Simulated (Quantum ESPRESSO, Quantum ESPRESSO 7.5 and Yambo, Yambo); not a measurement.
# A GW chain in Yambo: SnTe (Fm-3m)

How does a plane-wave GW calculation on SnTe (Fm-3m) run from the first input to the gap?

Calculated with Quantum ESPRESSO 7.5 and Yambo 5.3.0; PBE and many-body steps on it, plane waves.

The database entry behind the starting cell differs from later determinations by our own check (about 0.3 % short), so it need not match the best structure at ambient conditions.

## Step 1: Set-up

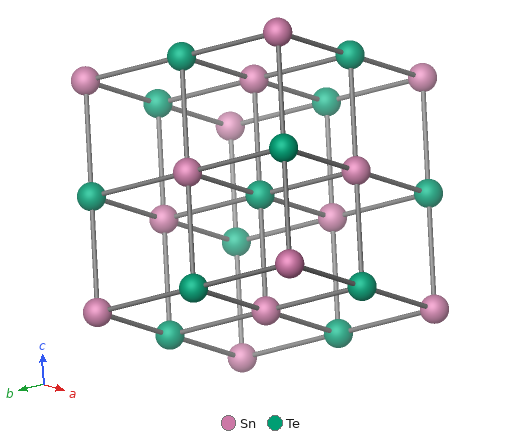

The starting structure, seen from a free direction (tin pink, tellurium teal). This picture shows the conventional cell, with its axes. Some periodic images of atoms are drawn too.

The cell and positions come from the Crystallography Open Database and are kept as given unless a step says otherwise. Spin-orbit coupling is left out unless a step names it.

## Step 2: Ground state

This step: Quantum ESPRESSO 7.5; DFT, PBE, plane waves, norm-conserving pseudopotentials.

The ground-state density comes first.

The input, pw.in:

```
&control
  calculation = 'scf'
  prefix = 'x'
  outdir = 'o'
  pseudo_dir = 'pseudo'
/
&system
  ibrav = 0
  nat = 2
  ntyp = 2
  ecutwfc = 88.0
  nbnd = 28
  force_symmorphic = .true.
/
&electrons
  conv_thr = 1e-10
  electron_maxstep = 80
  mixing_beta = 0.5
/
ATOMIC_SPECIES
  Sn 118.71 Sn.upf
  Te 127.6 Te.upf
CELL_PARAMETERS angstrom
  -0.0000000000 3.1508500000 3.1508500000
  3.1508500000 -0.0000000000 3.1508500000
  3.1508500000 3.1508500000 -0.0000000000
ATOMIC_POSITIONS crystal
  Sn 0.0000000000 0.0000000000 0.0000000000
  Te 0.5000000000 0.5000000000 0.5000000000
K_POINTS automatic
  6 6 6 0 0 0
```

Started as:

```sh
> OMP_NUM_THREADS=1 mpirun -n 4 pw.x -nk 4 -in pw.in > pw.out
```

The program printed:

```text
Program PWSCF v.7.5 starts

     This program is part of the open-source Quantum ESPRESSO suite
     for quantum simulation of materials; please cite
         "P. Giannozzi et al., J. Phys.:Condens. Matter 21 395502 (2009);
         "P. Giannozzi et al., J. Phys.:Condens. Matter 29 465901 (2017);
         "P. Giannozzi et al., J. Chem. Phys. 152 154105 (2020);
     in publications or presentations arising from this work. More details at
     Message from routine setup:
     using ibrav=0 with symmetry is DISCOURAGED, use correct ibrav instead

     G-vector sticks info

     bravais-lattice index     =            0
     lattice parameter (alat)  =       8.4206  a.u.
     unit-cell volume          =     422.1918 (a.u.)^3
     number of atoms/cell      =            2
     number of atomic types    =            2
     number of electrons       =        46.00
     number of Kohn-Sham states=           28
     kinetic-energy cutoff     =      88.0000  Ry
     charge density cutoff     =     352.0000  Ry
     scf convergence threshold =      1.0E-10
     mixing beta               =       0.5000
     number of iterations used =            8  plain     mixing
     Exchange-correlation= PBE
                           (   1   4   3   4   0   0   0)

     celldm(1)=   8.420572  celldm(2)=   0.000000  celldm(3)=   0.000000
     celldm(4)=   0.000000  celldm(5)=   0.000000  celldm(6)=   0.000000

     crystal axes: (cart. coord. in units of alat)
               a(1) = (  -0.000000   0.707107   0.707107 )
               a(2) = (   0.707107  -0.000000   0.707107 )
               a(3) = (   0.707107   0.707107  -0.000000 )

     reciprocal axes: (cart. coord. in units 2 pi/alat)
               b(1) = ( -0.707107  0.707107  0.707107 )
               b(2) = (  0.707107 -0.707107  0.707107 )
               b(3) = (  0.707107  0.707107 -0.707107 )
     Pseudo is Norm-conserving + core correction, Zval = 22.0
     Generated using ONCVPSP code by D. R. Hamann
     Using radial grid of 1628 points,  6 beta functions with:
     Pseudo is Norm-conserving + core correction, Zval = 24.0
     Generated using ONCVPSP code by D. R. Hamann
     Using radial grid of 1294 points,  8 beta functions with:
     Sn               22.00   118.71000     Sn( 1.00)
     Te               24.00   127.60000     Te( 1.00)

     48 Sym. Ops., with inversion, found

   Cartesian axes

     site n.     atom                  positions (alat units)
         1        Sn     tau(   1) = (   0.0000000   0.0000000   0.0000000  )
         2        Te     tau(   2) = (   0.7071068   0.7071068   0.7071068  )

     number of k points=    16
                       cart. coord. in units 2pi/alat
        k(    1) = (   0.0000000   0.0000000   0.0000000), wk =   0.0092593
        k(    2) = (   0.1178511   0.1178511  -0.1178511), wk =   0.0740741
        k(    3) = (   0.2357023   0.2357023  -0.2357023), wk =   0.0740741
        k(    4) = (  -0.3535534  -0.3535534   0.3535534), wk =   0.0370370
        k(    5) = (   0.2357023   0.0000000  -0.0000000), wk =   0.0555556
        k(    6) = (   0.3535534   0.1178511  -0.1178511), wk =   0.2222222
        k(    7) = (  -0.2357023  -0.4714045   0.4714045), wk =   0.2222222
        k(    8) = (  -0.1178511  -0.3535534   0.3535534), wk =   0.2222222
        k(    9) = (   0.0000000  -0.2357023   0.2357023), wk =   0.1111111
        k(   10) = (   0.4714045   0.0000000  -0.0000000), wk =   0.0555556
     [... 4 further rows ...]
        k(   15) = (  -0.1178511  -0.3535534   0.5892557), wk =   0.2222222
        k(   16) = (  -0.7071068   0.2357023   0.0000000), wk =   0.1111111

     Dense  grid:    47183 G-vectors     FFT dimensions: (  54,  54,  54)

     Initial potential from superposition of free atoms

     starting charge      45.9983, renormalised to      46.0000
     Starting wfcs are   26 randomized atomic wfcs +    2 random wfcs

     per-process dynamical memory:    43.5 Mb

     Self-consistent Calculation

     iteration #  1     ecut=    88.00 Ry     beta= 0.50

     Threshold (ethr) on eigenvalues was too large:
     Diagonalizing with lowered threshold

     total energy              =   -1004.17162930 Ry
     estimated scf accuracy    <       0.01657360 Ry

     iteration #  2     ecut=    88.00 Ry     beta= 0.50

     total energy              =   -1004.17503977 Ry
     estimated scf accuracy    <       0.00163190 Ry

     iteration #  3     ecut=    88.00 Ry     beta= 0.50

     total energy              =   -1004.17532841 Ry
     estimated scf accuracy    <       0.00031498 Ry

     iteration #  4     ecut=    88.00 Ry     beta= 0.50

     total energy              =   -1004.17534826 Ry
     estimated scf accuracy    <       0.00001189 Ry

     iteration #  5     ecut=    88.00 Ry     beta= 0.50

     total energy              =   -1004.17535009 Ry
     estimated scf accuracy    <       0.00000042 Ry

     iteration #  6     ecut=    88.00 Ry     beta= 0.50

     total energy              =   -1004.17535021 Ry
     estimated scf accuracy    <       0.00000002 Ry

     iteration #  7     ecut=    88.00 Ry     beta= 0.50

     total energy              =   -1004.17535021 Ry
     estimated scf accuracy    <          4.2E-09 Ry

     iteration #  8     ecut=    88.00 Ry     beta= 0.50

     total energy              =   -1004.17535022 Ry
     estimated scf accuracy    <          3.1E-10 Ry

     iteration #  9     ecut=    88.00 Ry     beta= 0.50

     End of self-consistent calculation

          k = 0.0000 0.0000 0.0000 (  5961 PWs)   bands (ev):

  -148.3226-118.5147 -98.3463 -98.3463 -98.3463 -74.2890 -74.2890 -74.2890
   -25.6108 -25.6108 -25.6075 -25.6075 -25.6075 -10.4585 -10.4585 -10.4542
   -10.4542 -10.4542  -1.3370   6.7833   9.3285   9.3285   9.3285  14.8236
    14.8236  14.8236  16.2477  16.2478

          k = 0.1179 0.1179-0.1179 (  5907 PWs)   bands (ev):

  -148.3226-118.5147 -98.3463 -98.3463 -98.3463 -74.2890 -74.2890 -74.2890
   -25.6102 -25.6102 -25.6069 -25.6067 -25.6067 -10.4597 -10.4597 -10.4537
   -10.4524 -10.4524  -1.1058   5.6641   9.3709   9.3709  10.0751  13.7744
    13.7744  13.8235  16.2424  16.8120

          k = 0.2357 0.2357-0.2357 (  5888 PWs)   bands (ev):

  -148.3226-118.5147 -98.3463 -98.3463 -98.3463 -74.2890 -74.2890 -74.2890
   -25.6101 -25.6101 -25.6063 -25.6061 -25.6061 -10.4628 -10.4628 -10.4528
   -10.4488 -10.4488  -0.5045   3.9874   9.5245   9.5245  10.8699  12.4251
    12.4251  12.4830  17.3580  18.3543

          k =-0.3536-0.3536 0.3536 (  5900 PWs)   bands (ev):

     [... further k-points ...]

     highest occupied, lowest unoccupied level (ev):    11.4833   11.5768

!    total energy              =   -1004.17535022 Ry
     estimated scf accuracy    <          2.2E-12 Ry

     The total energy is the sum of the following terms:
     one-electron contribution =    -717.05193140 Ry
     hartree contribution      =     343.94690988 Ry
     xc contribution           =    -126.32848664 Ry
     ewald contribution        =    -504.74184207 Ry

     convergence has been achieved in   9 iterations

     XML data file, charge density, pseudopotentials, collected wavefunctions

=------------------------------------------------------------------------------=
   JOB DONE.
=------------------------------------------------------------------------------=
```

It took 13 s on 4 MPI ranks of Arm Neoverse V2, shared host; peak memory 0.37 GiB.

Numbers from this step:

- total energy: -13662.5017 eV
- gap: 0.09347 eV
- k of the valence top: 0, 0, -0.5
- k of the conduction bottom: 0, 0, -0.5
- least direct gap: 0.09347 eV

The gap is direct, at (0.000, 0.000, -0.500).

## Step 3: Bands along the symmetry lines

The cheap functional maps the bands first; the places of the edges decide which points the dearer methods must see.

The input, pw.in:

```
&control
  calculation = 'bands'
  prefix = 'x'
  outdir = 'o'
  pseudo_dir = 'pseudo'
/
&system
  ibrav = 0
  nat = 2
  ntyp = 2
  ecutwfc = 88.0
  nbnd = 29
  force_symmorphic = .true.
/
&electrons
  conv_thr = 1e-9
  electron_maxstep = 80
  diago_full_acc = .true.
  diago_thr_init = 5e-6
/
ATOMIC_SPECIES
  Sn 118.71 Sn.upf
  Te 127.6 Te.upf
CELL_PARAMETERS angstrom
  -0.0000000000 3.1508500000 3.1508500000
  3.1508500000 -0.0000000000 3.1508500000
  3.1508500000 3.1508500000 -0.0000000000
ATOMIC_POSITIONS crystal
  Sn 0.0000000000 0.0000000000 0.0000000000
  Te 0.5000000000 0.5000000000 0.5000000000
K_POINTS crystal
  50
  0.00000000 0.00000000 0.00000000 1
  0.06250000 0.00000000 0.06250000 1
  0.12500000 0.00000000 0.12500000 1
  0.18750000 0.00000000 0.18750000 1
  0.25000000 0.00000000 0.25000000 1
  0.31250000 0.00000000 0.31250000 1
  0.37500000 0.00000000 0.37500000 1
  0.43750000 0.00000000 0.43750000 1
  0.50000000 0.00000000 0.50000000 1
  0.51562500 0.03125000 0.51562500 1
  0.53125000 0.06250000 0.53125000 1
  0.54687500 0.09375000 0.54687500 1
  0.56250000 0.12500000 0.56250000 1
  0.57812500 0.15625000 0.57812500 1
  0.59375000 0.18750000 0.59375000 1
  0.60937500 0.21875000 0.60937500 1
  0.62500000 0.25000000 0.62500000 1
  0.37500000 0.37500000 0.75000000 1
  0.32812500 0.32812500 0.65625000 1
  0.28125000 0.28125000 0.56250000 1
  0.23437500 0.23437500 0.46875000 1
  0.18750000 0.18750000 0.37500000 1
  0.14062500 0.14062500 0.28125000 1
  0.09375000 0.09375000 0.18750000 1
  0.04687500 0.04687500 0.09375000 1
  0.00000000 0.00000000 0.00000000 1
  0.06250000 0.06250000 0.06250000 1
  0.12500000 0.12500000 0.12500000 1
  0.18750000 0.18750000 0.18750000 1
  0.25000000 0.25000000 0.25000000 1
  0.31250000 0.31250000 0.31250000 1
  0.37500000 0.37500000 0.37500000 1
  0.43750000 0.43750000 0.43750000 1
  0.50000000 0.50000000 0.50000000 1
  0.50000000 0.46875000 0.53125000 1
  0.50000000 0.43750000 0.56250000 1
  0.50000000 0.40625000 0.59375000 1
  0.50000000 0.37500000 0.62500000 1
  0.50000000 0.34375000 0.65625000 1
  0.50000000 0.31250000 0.68750000 1
  0.50000000 0.28125000 0.71875000 1
  0.50000000 0.25000000 0.75000000 1
  0.50000000 0.21875000 0.71875000 1
  0.50000000 0.18750000 0.68750000 1
  0.50000000 0.15625000 0.65625000 1
  0.50000000 0.12500000 0.62500000 1
  0.50000000 0.09375000 0.59375000 1
  0.50000000 0.06250000 0.56250000 1
  0.50000000 0.03125000 0.53125000 1
  0.50000000 0.00000000 0.50000000 1
```

The program printed:

```text
[banner, memory and clock lines left out]
Program PWSCF v.7.5 starts

     Atomic positions and unit cell read from directory:
     o/x.save/

     Message from routine setup:
     using ibrav=0 with symmetry is DISCOURAGED, use correct ibrav instead

     G-vector sticks info

     bravais-lattice index     =            0
     lattice parameter (alat)  =       8.4206  a.u.
     unit-cell volume          =     422.1918 (a.u.)^3
     number of atoms/cell      =            2
     number of atomic types    =            2
     number of electrons       =        46.00
     number of Kohn-Sham states=           29
     kinetic-energy cutoff     =      88.0000  Ry
     charge density cutoff     =     352.0000  Ry
     Exchange-correlation= PBE
                           (   1   4   3   4   0   0   0)

     celldm(1)=   8.420572  celldm(2)=   0.000000  celldm(3)=   0.000000
     celldm(4)=   0.000000  celldm(5)=   0.000000  celldm(6)=   0.000000

     crystal axes: (cart. coord. in units of alat)
               a(1) = (  -0.000000   0.707107   0.707107 )
               a(2) = (   0.707107  -0.000000   0.707107 )
               a(3) = (   0.707107   0.707107  -0.000000 )

     reciprocal axes: (cart. coord. in units 2 pi/alat)
               b(1) = ( -0.707107  0.707107  0.707107 )
               b(2) = (  0.707107 -0.707107  0.707107 )
               b(3) = (  0.707107  0.707107 -0.707107 )
     Pseudo is Norm-conserving + core correction, Zval = 22.0
     Generated using ONCVPSP code by D. R. Hamann
     Using radial grid of 1628 points,  6 beta functions with:
     Pseudo is Norm-conserving + core correction, Zval = 24.0
     Generated using ONCVPSP code by D. R. Hamann
     Using radial grid of 1294 points,  8 beta functions with:
     Sn               22.00   118.71000     Sn( 1.00)
     Te               24.00   127.60000     Te( 1.00)

     48 Sym. Ops., with inversion, found

   Cartesian axes

     site n.     atom                  positions (alat units)
         1        Sn     tau(   1) = (   0.0000000   0.0000000   0.0000000  )
         2        Te     tau(   2) = (   0.7071068   0.7071068   0.7071068  )

     number of k points=    50
                       cart. coord. in units 2pi/alat
        k(    1) = (   0.0000000   0.0000000   0.0000000), wk =   0.0400000
        k(    2) = (   0.0000000   0.0883883   0.0000000), wk =   0.0400000
        k(    3) = (   0.0000000   0.1767767   0.0000000), wk =   0.0400000
[...]
[... 38 further rows ...]
        k(   49) = (   0.0441942   0.7071068   0.0000000), wk =   0.0400000
        k(   50) = (   0.0000000   0.7071068   0.0000000), wk =   0.0400000

     Dense  grid:    47183 G-vectors     FFT dimensions: (  54,  54,  54)

     The potential is recalculated from file :
     o/x.save/charge-density

     Starting wfcs are   26 randomized atomic wfcs +    3 random wfcs

     Band Structure Calculation

     End of band structure calculation

          k = 0.0000 0.0000 0.0000 (  5961 PWs)   bands (ev):

  -148.3226-118.5147 -98.3463 -98.3463 -98.3463 -74.2890 -74.2890 -74.2890
   -25.6109 -25.6109 -25.6075 -25.6075 -25.6075 -10.4585 -10.4585 -10.4542
   -10.4542 -10.4542  -1.3370   6.7833   9.3285   9.3285   9.3285  14.8236
    14.8236  14.8236  16.2478  16.2478  16.2478

          k = 0.0000 0.0884 0.0000 (  5909 PWs)   bands (ev):

  -148.3226-118.5147 -98.3463 -98.3463 -98.3463 -74.2890 -74.2890 -74.2890
   -25.6104 -25.6104 -25.6071 -25.6069 -25.6069 -10.4590 -10.4581 -10.4542
[...]
14.8297  14.8297  15.9761  16.4842  16.4842

          k = 0.0000 0.1768 0.0000 (  5910 PWs)   bands (ev):

  -148.3226-118.5147 -98.3463 -98.3463 -98.3463 -74.2890 -74.2890 -74.2890
[...]
14.8978  14.8978  15.4537  17.1128  17.1128

          k =-0.0000 0.2652 0.0000 (  5906 PWs)   bands (ev):

[...]
k = 0.0000 0.4419-0.0000 (  5882 PWs)   bands (ev):

[...]
k =-0.0000 0.5303 0.0000 (  5874 PWs)   bands (ev):

[...]
k = 0.0000 0.6187-0.0000 (  5882 PWs)   bands (ev):

[...]
k = 0.4640 0.4640-0.0000 (  5890 PWs)   bands (ev):

[...]
k = 0.3315 0.3315-0.0000 (  5883 PWs)   bands (ev):

[...]
k = 0.3094 0.7071-0.0000 (  5872 PWs)   bands (ev):

[...]
k = 0.2210 0.7071-0.0000 (  5880 PWs)   bands (ev):

[...]
k = 0.1768 0.7071-0.0000 (  5884 PWs)   bands (ev):

[...]
k = 0.0442 0.7071 0.0000 (  5882 PWs)   bands (ev):

  -148.3226-118.5147 -98.3463 -98.3463 -98.3463 -74.2890 -74.2890 -74.2890
[...]
16.2265  16.4131  17.8276  20.7343  21.7043

          k = 0.0000 0.7071 0.0000 (  5874 PWs)   bands (ev):

  -148.3226-118.5147 -98.3463 -98.3463 -98.3463 -74.2890 -74.2890 -74.2890
   -25.6108 -25.6094 -25.6072 -25.6050 -25.6050 -10.4765 -10.4577 -10.4535
   -10.4431 -10.4431   0.2425   4.9995   5.8951   7.7289   7.7289  13.6539
    16.3970  16.3970  17.8573  20.6210  22.0565

     XML data file, pseudopotentials, collected wavefunctions
```

The job ended after 8.4 s (4 MPI ranks; peak memory 0.3 GiB; 33 s of CPU time).

Numbers from this step:

```yaml
gap: 0.09347 eV
k_of_the_valence_top: 0.5, 0.5, 0.5
k_of_the_conduction_bottom: 0.5, 0.5, 0.5
least_direct_gap: 0.09347 eV
```

The gap is 0.093 eV, as in the run before at this level.

The electronic bands at the labelled points (eV, zero at the top of the highest filled band):

| point | band 20 | band 21 | band 22 | band 23 | band 24 | band 25 | band 26 | band 27 |
| --- | --- | --- | --- | --- | --- | --- | --- | --- |
| Γ | -4.70 | -2.15 | -2.15 | -2.15 | 3.34 | 3.34 | 3.34 | 4.76 |
| X | -6.48 | -5.59 | -3.75 | -3.75 | 2.17 | 4.91 | 4.91 | 6.37 |
| U | -7.44 | -5.19 | -3.26 | -2.73 | 3.01 | 3.08 | 4.19 | 5.55 |
| jump to K | -7.44 | -5.19 | -3.26 | -2.73 | 3.01 | 3.08 | 4.19 | 5.55 |
| Γ | -4.70 | -2.15 | -2.15 | -2.15 | 3.34 | 3.34 | 3.34 | 4.76 |
| L | -8.35 | -1.82 | -1.82 | 0.00 | 0.09 | 0.36 | 0.36 | 7.76 |
| W | -7.38 | -4.84 | -4.84 | -0.84 | 0.84 | 4.62 | 4.62 | 6.06 |
| X | -6.48 | -5.59 | -3.75 | -3.75 | 2.17 | 4.91 | 4.91 | 6.37 |

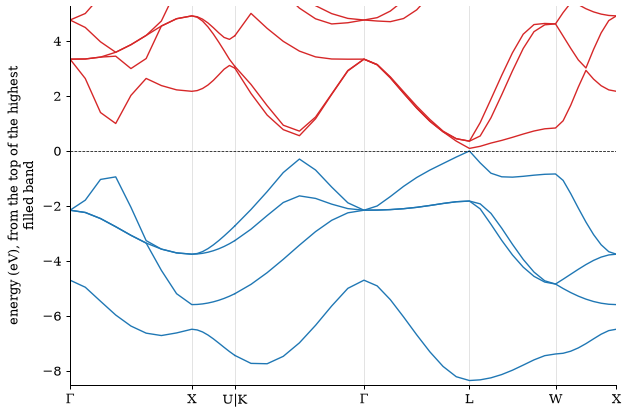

Electronic bands along the path; lines of filled and empty bands in two colours.

(Part 1 of 3 ends here.)

[Paths, hosts, dates, memory and timing lines, banners, echoed tables and standing remarks are left out of the program output.]

[Logs are printed without paths, hosts, clocks, repeated set-up lines and the standing remarks that a program may print on its own settings, such as how far it seeks lower states.]

[Runs of the session that timed out or met a known fault of the program may be left out.]

[Hosts, paths, dates, database ids (printed as entryN), source tags and the programs' standing remarks are cut or masked in the printed files.]
